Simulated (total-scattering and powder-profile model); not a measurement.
# Peak widths in the powder pattern of Mg₃ZnO₄: size and strain

Mg₃ZnO₄, orthorhombic, space group Cmmm (No. 65), a = 6.046 Å, b = 8.553 Å and c = 3.028 Å (computed by DFT). The lines were simulated for Cu Kα₁ and Kα₂ radiation with everything equal but the crystallites: large ones, ones of 12 nm and 8 nm, and ones with a microstrain of 0.4 %. The left panel shows the shape that the simulation gives one line, without its neighbours; the right one shows the widths of all lines. All widths are those of the Kα₁ line alone; the Kα₂ line beside it widens the peak that is measured.

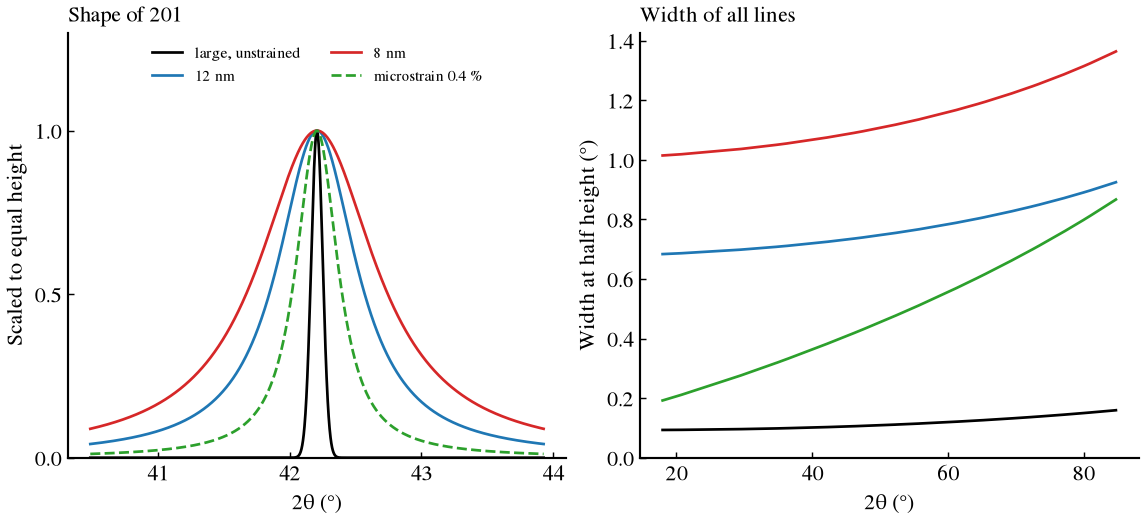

(201) at 42.2° is 0.103° wide for large, unstrained crystallites, which is the instrument's share, and 1.075° for crystallites of 8 nm. Scherrer's formula D = 0.9λ/(β cos θ), with the difference of 0.972° as β, gives 8.8 nm against the 8 nm put in; the two widths don't simply add, since the instrument's part is Gaussian and that of the size Lorentzian. Microstrain, a spread of the lattice constants, broadens lines by 4ε tan θ and so acts most at high angles (0.192° to 0.867° wide over this range at 0.4 %), while the size broadens them by 1/cos θ, nearly evenly at low angles. That difference tells the two apart. The run says nothing on whether this crystal structure is the stable one.
